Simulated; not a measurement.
## Run report: Li₃Pb, single-point calculation

The run: single-point calculation of Li₃Pb (Fm-3m, 4 atoms in the cell). Method and program: DFT, PBEsol, plane waves, PAW, spin-orbit coupling.

The structure derives from an entry of the Crystallography Open Database. Figures and captions count atoms from 1; the log counts them from 0 in places.

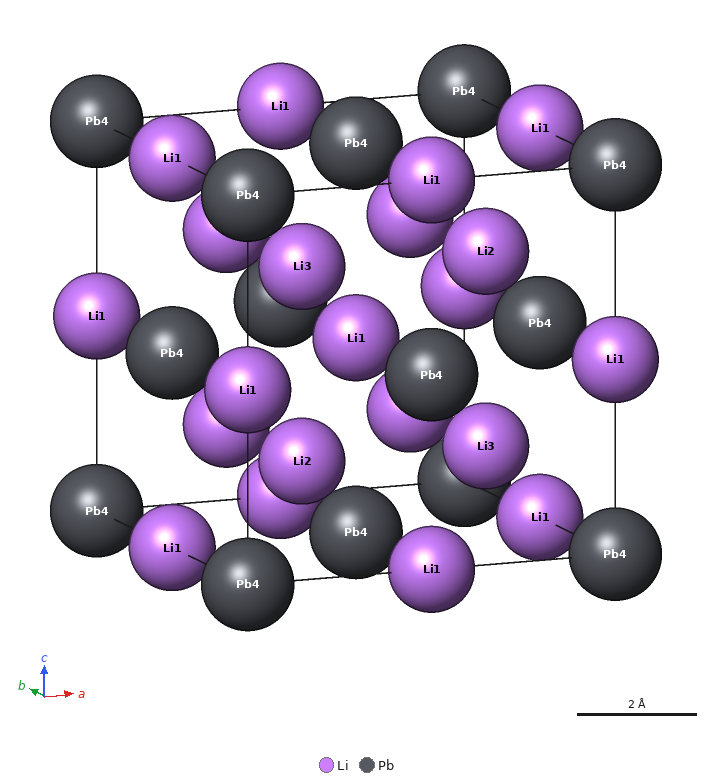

The structure (spheres-only view of the cell 4 times as large as that of the calculation, set on its symmetry axes, seen slightly off an axis; atoms are numbered from 1 in the order of the input).

Input file
```yaml
crystal:
  lattice:
    - [0.0, 3.3434996843, 3.3434996843]
    - [3.3434996843, 0.0, 3.3434996843]
    - [3.3434996843, 3.3434996843, 0.0]
  atoms:
    - { symbol: Li, position: [0.5, 0.5, 0.5] }
    - { symbol: Li, position: [0.25, 0.25, 0.25] }
    - { symbol: Li, position: [0.75, 0.75, 0.75] }
    - { symbol: Pb, position: [0.0, 0.0, 0.0] }
basis:
  ecutwfc: 420
  ecutrho_ratio: 4
kpoints:
  mp_grid: { grid: [8, 8, 8] }
hamiltonian:
  xc: pbesol
scf:
  occupations: { method: gaussian, width: 0.05 }
output:
  forces: true
  stress: true
  write_density: true
  write_potential: true
  elf: true
  volumetric_format: npy
magnetization:
  noncollinear: true
  spin_orbit: true
accuracy: low
```

Hardware: 8 threads of Arm Neoverse V2, 24 GiB of memory available, shared host.

Command:
```bash
dft run input.yaml --threads 8 --pin off --max-ram 15360MiB --backend cpu --events-out ev --progress --plain --runs-dir out
```

The program's output
```
Engine: dft, aarch64-unknown-linux-gnu
Pseudopotentials: kind: paw_fr
Pseudopotential: Li, paw_fr, valence charge 3, recommended cutoff 420 eV (normal), Li.paw#standard-fr
Pseudopotential: Pb, paw_fr, valence charge 14, recommended cutoff 420 eV (normal), Pb.paw#standard-fr
Functional definition: PBEsol
  exchange = pbesol_x
  correlation = pbesol_c
non-collinear run that drives no moment, with spin-orbit: no starting moment large enough to seed its density (crystal.atoms[].spin), no starting occupations that ask for one, no magnetisation constraint and no magnetic field, so the semilocal B_xc is pinned to zero
Crystal: 4 atoms, lattice volume = 74.754 Å³
Basis set: ecut = 420 eV, 1459 PW (Γ), exchange–correlation on 64×64×64 points (8 copies of the dense FFT grid, shifted against one another)
Bands: 32, of which v1, the nominal top of the filled ones, is band 23 counted from 1 (22 counted from 0)
Symmetry: 48 space group operations + 48 with time reversal
Magnetic group: BNS 225.117 (UNI 1619), of the structure as read, at distance tolerance 4.2e-5 Å
k-points: 29 of 512
Projection manifold: j_resolved (fully-relativistic pseudo-atomic orbitals)
Non-local potential: Li, projectors of the file, l = 0: 3, l = 1: 4, l = 2: 2
Non-local potential: Pb, projectors of the file, l = 0: 2, l = 1: 4, l = 2: 4, l = 3: 4
PAW form: soft (Blöchl's): semilocal exchange-correlation on the pseudo side does not see the compensation charge
PAW frozen core: Pb, regenerated for the run's functional, and the local potential with it (the file was generated under x = pbe(κ = 0.804, μ = 0.2195149727645171), c = pbe(β = 0.06672455060314922))
PAW one-centre angular grid: Li, 110 points (default); XC on 64 Gauss nodes
PAW one-centre angular grid: Pb, 590 points (default); XC on 96 Gauss nodes
Initial density: superposition of atomic densities (chi_scale 0.1, normalization cell, long waves kept (reshape's long-wave potential 0.00 eV rms))
Initial wavefunctions: pseudopotential atomic-orbital guess
Functional: x = pbesol(κ = 0.804, μ = 0.12345679012345678), c = pbesol(β = 0.046)
SCF iter   1: F=—  HF=-12403.850110 eV  |F-HF|=—  |Δ(HF+E_count)|=         —  Δρ=3.34e-2  dr2=1.54e0  dr2_m=0.00e0 (ungated)  ethr=3.10e-3  |M|=0.00e0 ∫|m|=0.00e0 μB  |m|>n=0.0e0 m-floor=0.0e0 τ_xc=0.0e0  β_m=0.30  ⟨swp⟩=11.9  Hψ=3087  notcnv=0  defer=6
preconditioner: auto → Kerker (q_TF=auto, 2.242 Å⁻¹)  [metal: Δε(μ)=0.012 eV  Ē_g=13.131 eV  σ=0.050 eV  W_gap=0.14  n_scr=14 (ndim 8)  ℏωp=17.7 eV  f_vac=0.000  D(μ)=1.56/eV (n_scr^D=14)]
spin=Noncollinear: Kerker preconditioning applied to the charge; magnetization (m_x, m_y, m_z) channels mix plain (no charge-response kernel on spin).
SCF iter   2: F=—  HF=-12403.506099 eV  |F-HF|=—  |Δ(HF+E_count)|=   3.44e-1  Δρ=2.40e-2  dr2=7.93e-1  dr2_m=0.00e0 (ungated)  ethr=3.10e-3  |M|=0.00e0 ∫|m|=0.00e0 μB  |m|>n=0.0e0 m-floor=0.0e0 τ_xc=0.0e0  β_m=0.64  ⟨swp⟩=2.4  Hψ=678  notcnv=0  defer=120
SCF iter   3: F=—  HF=-12403.219990 eV  |F-HF|=—  |Δ(HF+E_count)|=   2.86e-1  Δρ=5.18e-3  dr2=1.38e-2  dr2_m=0.00e0 (ungated)  ethr=3.10e-3  |M|=0.00e0 ∫|m|=0.00e0 μB  |m|>n=0.0e0 m-floor=0.0e0 τ_xc=0.0e0  β_m=0.82  ⟨swp⟩=2.9  Hψ=768  notcnv=0  defer=120
SCF iter   4: F=—  HF=-12403.217420 eV  |F-HF|=—  |Δ(HF+E_count)|=   2.57e-3  Δρ=7.53e-4  dr2=8.10e-4  dr2_m=0.00e0 (ungated)  ethr=5.99e-5  |M|=0.00e0 ∫|m|=0.00e0 μB  |m|>n=0.0e0 m-floor=0.0e0 τ_xc=0.0e0  β_m=0.91  ⟨swp⟩=2.1  Hψ=870  notcnv=0  defer=116
SCF iter   5: F=—  HF=-12403.217189 eV  |F-HF|=—  |Δ(HF+E_count)|=   2.31e-4  Δρ=2.86e-4  dr2=1.06e-4  dr2_m=0.00e0 (ungated)  ethr=3.52e-6  |M|=0.00e0 ∫|m|=0.00e0 μB  |m|>n=0.0e0 m-floor=0.0e0 τ_xc=0.0e0  β_m=0.95  ⟨swp⟩=2.6  Hψ=603  notcnv=0  defer=116
SCF iter   6: F=—  HF=-12403.217168 eV  |F-HF|=—  |Δ(HF+E_count)|=   2.03e-5  Δρ=6.05e-5  dr2=4.32e-6  dr2_m=0.00e0 (ungated)  ethr=4.62e-7  |M|=0.00e0 ∫|m|=0.00e0 μB  |m|>n=0.0e0 m-floor=0.0e0 τ_xc=0.0e0  β_m=0.98  ⟨swp⟩=2.0  Hψ=464  notcnv=0  defer=116
SCF iter   7: F=—  HF=-12403.217187 eV  |F-HF|=—  |Δ(HF+E_count)|=   1.82e-5  Δρ=2.27e-5  dr2=6.21e-7  dr2_m=0.00e0 (ungated)  ethr=1.88e-8  |M|=0.00e0 ∫|m|=0.00e0 μB  |m|>n=0.0e0 m-floor=0.0e0 τ_xc=0.0e0  β_m=0.99  ⟨swp⟩=1.8  Hψ=466  notcnv=0  defer=116
SCF iter   8: F=-12403.217187 eV  HF=-12403.217187 eV  |F-HF|=2.13e-8  |Δ(HF+E_count)|=   1.64e-7  Δρ=7.92e-6  dr2=4.45e-8  dr2_m=0.00e0 (ungated)  ethr=4.35e-10  |M|=0.00e0 ∫|m|=0.00e0 μB  |m|>n=0.0e0 m-floor=0.0e0 τ_xc=0.0e0  ⟨swp⟩=16.4  Hψ=3537  notcnv=0
SCF 1 converged in 8 iterations: F = -12403.217187 eV  dr2 = 4.45e-8
  greatest PAW one-centre occupation: 1.000 electrons in one spin orbital (limit 2), on the Li atom at site 2 (counted from 0), in its partial waves of l = 0
```

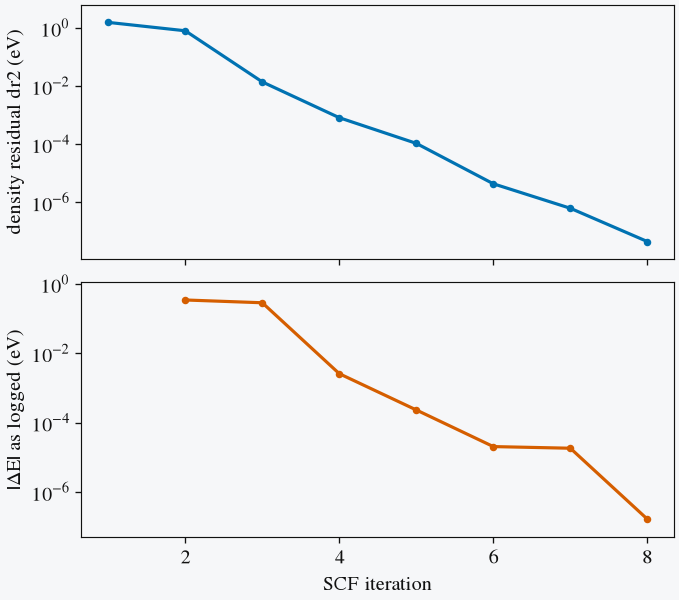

Convergence of the self-consistent field: density residual dr2 and size of the energy change against the SCF iteration. The residual falls at every step.

```
SCF converged after 8 iterations
Magnetization: |M| = 0.0000 μB,  M = (+0.0000, +0.0000, +0.0000) μB
Absolute magnetization: 0.0000 μB (∫|m|)
  site 0: m = (+0.0000, +0.0000, +0.0000) μB, |m| = 0.0000 μB  (R = 1.19 Å)
  site 1: m = (+0.0000, +0.0000, +0.0000) μB, |m| = 0.0000 μB  (R = 1.19 Å)
  site 2: m = (+0.0000, +0.0000, +0.0000) μB, |m| = 0.0000 μB  (R = 1.19 Å)
  site 3: m = (+0.0000, +0.0000, +0.0000) μB, |m| = 0.0000 μB  (R = 1.19 Å)
Free energy (F): -12403.217187 eV
Harris-Foulkes:  -12403.217187 eV  (|F-HF|=2.13e-8)
Internal energy: -12403.215527 eV  (E = F + TS)
E sigma→0 (E₀):  -12403.216357 eV
Entropy (-TS):   -0.001659 eV (-0.415 meV/atom)
Fermi energy:    5.260069 eV
--- Per-component energies (eV) ---
  E_band       = -335.226316
  E_kinetic    = 358.336451
  E_local      = -1626.302899  (includes V_loc(G=0)·N_el)
  E_nonlocal   = 252.816865
  E_hartree    = 615.775570
  E_xc         = -249.939849
  E_vxc        = -173.292310  (∫ρ·V_xc dr)
  E_paw        = -10357.324751  (= ΣΔE_a)
  E_vpaw       = -378.343732  (= ΣTr[D̂ρ^β])
  E_aug_tail   = 0.000087  (compensation charges beyond the density's cutoff)
  E_ewald      = -1396.651544
  E_core_change = 0.074543  (= ΣΔE_core)
  E_smearing   = -0.001659  (= −TS)
  E_closure    = -0.000000  (closes the sum)
  Σ components = -12403.217187   (vs F -12403.217187, Δ=0.00e0)
--- Forces (eV/Å), atoms counted from 1 ---
  atom   1  Li     0.00000000    -0.00000000     0.00000000
  atom   2  Li     0.00000000    -0.00000000    -0.00000000
  atom   3  Li     0.00000000     0.00000000     0.00000000
  atom   4  Pb     0.00000000    -0.00000000    -0.00000000
  max |Σ_I F_I| component: 3.93e-17 eV/Å
--- Stress (GPa, compression-positive) ---
       -1.064399       0.000000       0.000000
        0.000000      -1.064399       0.000000
       -0.000000       0.000000      -1.064399
  P = ⅓ Tr σ = -1.0644 GPa (-10.644 kbar)
--- Band table (eV; the first three rows and the last of 29) ---
  k-point 0: bands = ["-40.6474", "-40.6474", "-40.1358", "-40.1358", "-40.1288", "-40.1288", "-12.2050", "-12.2050", "-12.2050", "-12.2050", "-9.6558", "-9.6558", "-9.6289", "-9.6289", "-9.6289", "-9.6289", "-3.4314", "-3.4314", "5.4034", "5.4034", "7.0718", "7.0718", "7.0718", "7.0718", "7.6767", "7.6767", "8.7816", "8.7816", "8.7816", "8.7816", "8.8747", "8.8747"]
  k-point 1: bands = ["-40.6474", "-40.6474", "-40.1355", "-40.1355", "-40.1291", "-40.1291", "-12.2048", "-12.2048", "-12.2036", "-12.2036", "-9.6536", "-9.6536", "-9.6292", "-9.6292", "-9.6270", "-9.6270", "-3.3483", "-3.3483", "4.8180", "4.8180", "6.1195", "6.1195", "6.8202", "6.8202", "8.0418", "8.0418", "9.0531", "9.0531", "9.1835", "9.1835", "9.8928", "9.8928"]
  k-point 2: bands = ["-40.6472", "-40.6472", "-40.1348", "-40.1348", "-40.1299", "-40.1299", "-12.2043", "-12.2043", "-12.2003", "-12.2003", "-9.6489", "-9.6489", "-9.6295", "-9.6295", "-9.6223", "-9.6223", "-3.1248", "-3.1248", "3.5203", "3.5203", "5.6077", "5.6077", "6.4676", "6.4676", "8.0033", "8.0033", "8.7193", "8.7193", "8.7818", "8.7818", "10.4618", "10.4618"]
  k-point 28: bands = ["-40.6468", "-40.6468", "-40.1325", "-40.1325", "-40.1325", "-40.1325", "-12.1981", "-12.1981", "-12.1972", "-12.1972", "-9.6368", "-9.6368", "-9.6216", "-9.6216", "-9.6198", "-9.6198", "-2.4457", "-2.4457", "2.7397", "2.7397", "3.4596", "3.4596", "3.6979", "3.6979", "8.3856", "8.3856", "9.4912", "9.4912", "10.7332", "10.7332", "10.7509", "10.7509"]
```

File rho_z.tsv
```
# z_ang	rho[e/angstrom^3]	m_x[e/angstrom^3]	m_y[e/angstrom^3]	m_z[e/angstrom^3]	m_norm[e/angstrom^3]
# format = dft-planar-average/11
# lattice	0.000000000	3.343499684	3.343499684
# lattice	3.343499684	0.000000000	3.343499684
# lattice	3.343499684	3.343499684	0.000000000
# sites	4
# site	3	3.343499684	3.343499684	3.343499684
# site	3	1.671749842	1.671749842	1.671749842
# site	3	5.015249526	5.015249526	5.015249526
# site	82	0.000000000	0.000000000	0.000000000
0.000000	6.321743e-1	0.000000e0	0.000000e0	0.000000e0	0.000000e0
0.147763	6.085319e-1	0.000000e0	0.000000e0	0.000000e0	0.000000e0
0.295526	5.450167e-1	0.000000e0	0.000000e0	0.000000e0	0.000000e0
0.443290	4.606920e-1	0.000000e0	0.000000e0	0.000000e0	0.000000e0
0.591053	3.817240e-1	0.000000e0	0.000000e0	0.000000e0	0.000000e0
0.738816	3.322058e-1	0.000000e0	0.000000e0	0.000000e0	0.000000e0
0.886579	3.179533e-1	0.000000e0	0.000000e0	0.000000e0	0.000000e0
1.034342	3.199355e-1	0.000000e0	0.000000e0	0.000000e0	0.000000e0
1.182106	3.075634e-1	0.000000e0	0.000000e0	0.000000e0	0.000000e0
1.329869	2.636271e-1	0.000000e0	0.000000e0	0.000000e0	0.000000e0
1.477632	1.979126e-1	0.000000e0	0.000000e0	0.000000e0	0.000000e0
1.625395	1.375423e-1	0.000000e0	0.000000e0	0.000000e0	0.000000e0
1.773158	1.091380e-1	0.000000e0	0.000000e0	0.000000e0	0.000000e0
1.920922	1.234818e-1	0.000000e0	0.000000e0	0.000000e0	0.000000e0
2.068685	1.683080e-1	0.000000e0	0.000000e0	0.000000e0	0.000000e0
2.216448	2.153936e-1	0.000000e0	0.000000e0	0.000000e0	0.000000e0
2.364211	2.354140e-1	0.000000e0	0.000000e0	0.000000e0	0.000000e0
2.511975	2.153936e-1	0.000000e0	0.000000e0	0.000000e0	0.000000e0
2.659738	1.683080e-1	0.000000e0	0.000000e0	0.000000e0	0.000000e0
2.807501	1.234818e-1	0.000000e0	0.000000e0	0.000000e0	0.000000e0
2.955264	1.091380e-1	0.000000e0	0.000000e0	0.000000e0	0.000000e0
3.103027	1.375423e-1	0.000000e0	0.000000e0	0.000000e0	0.000000e0
3.250791	1.979126e-1	0.000000e0	0.000000e0	0.000000e0	0.000000e0
3.398554	2.636271e-1	0.000000e0	0.000000e0	0.000000e0	0.000000e0
3.546317	3.075634e-1	0.000000e0	0.000000e0	0.000000e0	0.000000e0
3.694080	3.199355e-1	0.000000e0	0.000000e0	0.000000e0	0.000000e0
3.841843	3.179533e-1	0.000000e0	0.000000e0	0.000000e0	0.000000e0
3.989607	3.322058e-1	0.000000e0	0.000000e0	0.000000e0	0.000000e0
4.137370	3.817240e-1	0.000000e0	0.000000e0	0.000000e0	0.000000e0
4.285133	4.606920e-1	0.000000e0	0.000000e0	0.000000e0	0.000000e0
4.432896	5.450167e-1	0.000000e0	0.000000e0	0.000000e0	0.000000e0
4.580659	6.085319e-1	0.000000e0	0.000000e0	0.000000e0	0.000000e0
```

File v_z.tsv
```
# z_ang	v_es[eV]	v_tot[eV]	b_x[eV]	b_y[eV]	b_z[eV]
# format = dft-planar-average/11
# xc	pbesol
# density_cutoff_ev	1680
# datasets	Li=:simpson_from_first_knot:soft	Pb=:simpson_from_first_knot:soft:shift=-1154296
# lattice	0.000000000	3.343499684	3.343499684
# lattice	3.343499684	0.000000000	3.343499684
# lattice	3.343499684	3.343499684	0.000000000
# sites	4
# site	3	3.343499684	3.343499684	3.343499684
# site	3	1.671749842	1.671749842	1.671749842
# site	3	5.015249526	5.015249526	5.015249526
# site	82	0.000000000	0.000000000	0.000000000
0.000000	-1.267287e-1	-1.055617e1	0.000000e0	0.000000e0	0.000000e0
0.147763	-1.071129e-1	-1.046121e1	0.000000e0	0.000000e0	0.000000e0
0.295526	-7.525387e-2	-1.024738e1	0.000000e0	0.000000e0	0.000000e0
0.443290	-3.778930e-2	-9.975333e0	0.000000e0	0.000000e0	0.000000e0
0.591053	1.218727e-1	-9.540245e0	0.000000e0	0.000000e0	0.000000e0
0.738816	5.366270e-1	-8.826113e0	0.000000e0	0.000000e0	0.000000e0
0.886579	1.231619e0	-7.821996e0	0.000000e0	0.000000e0	0.000000e0
1.034342	2.106196e0	-6.634982e0	0.000000e0	0.000000e0	0.000000e0
1.182106	2.951228e0	-5.474109e0	0.000000e0	0.000000e0	0.000000e0
1.329869	3.604615e0	-4.476191e0	0.000000e0	0.000000e0	0.000000e0
1.477632	4.046441e0	-3.691097e0	0.000000e0	0.000000e0	0.000000e0
1.625395	4.319796e0	-3.151610e0	0.000000e0	0.000000e0	0.000000e0
1.773158	4.466821e0	-2.820076e0	0.000000e0	0.000000e0	0.000000e0
1.920922	4.519844e0	-2.671340e0	0.000000e0	0.000000e0	0.000000e0
2.068685	4.471285e0	-2.730849e0	0.000000e0	0.000000e0	0.000000e0
2.216448	4.345514e0	-2.893203e0	0.000000e0	0.000000e0	0.000000e0
2.364211	4.278322e0	-2.968039e0	0.000000e0	0.000000e0	0.000000e0
2.511975	4.345514e0	-2.893203e0	0.000000e0	0.000000e0	0.000000e0
2.659738	4.471285e0	-2.730849e0	0.000000e0	0.000000e0	0.000000e0
2.807501	4.519844e0	-2.671340e0	0.000000e0	0.000000e0	0.000000e0
2.955264	4.466821e0	-2.820076e0	0.000000e0	0.000000e0	0.000000e0
3.103027	4.319796e0	-3.151610e0	0.000000e0	0.000000e0	0.000000e0
3.250791	4.046441e0	-3.691097e0	0.000000e0	0.000000e0	0.000000e0
3.398554	3.604615e0	-4.476191e0	0.000000e0	0.000000e0	0.000000e0
3.546317	2.951228e0	-5.474109e0	0.000000e0	0.000000e0	0.000000e0
3.694080	2.106196e0	-6.634982e0	0.000000e0	0.000000e0	0.000000e0
3.841843	1.231619e0	-7.821996e0	0.000000e0	0.000000e0	0.000000e0
3.989607	5.366270e-1	-8.826113e0	0.000000e0	0.000000e0	0.000000e0
4.137370	1.218727e-1	-9.540245e0	0.000000e0	0.000000e0	0.000000e0
4.285133	-3.778930e-2	-9.975333e0	0.000000e0	0.000000e0	0.000000e0
4.432896	-7.525387e-2	-1.024738e1	0.000000e0	0.000000e0	0.000000e0
4.580659	-1.071129e-1	-1.046121e1	0.000000e0	0.000000e0	0.000000e0
```

Key numbers

| quantity | value |
| --- | --- |
| outcome | converged |
| space group (tolerance 0.01 Å) | Fm-3m (225) |
| electrons treated | 23 |
| free energy | −12403.2172 eV |
| Fermi energy | 5.260 eV |
| net moment of the cell | 0.00 μB |
| integrated absolute moment | 0.00 μB |
| pressure | −1.06 GPa |
| largest force (length of the vector) | under 0.001 eV/Å |
| wall time | 2.5 s (CPU time 16 s) |
| peak memory | 0.76 GiB |

Remarks

Settings chosen away from the usual ones: accuracy = "low". These settings are looser than, or depart from, a standard set-up, so the numbers are not reference values for this system. The input asks for low accuracy.
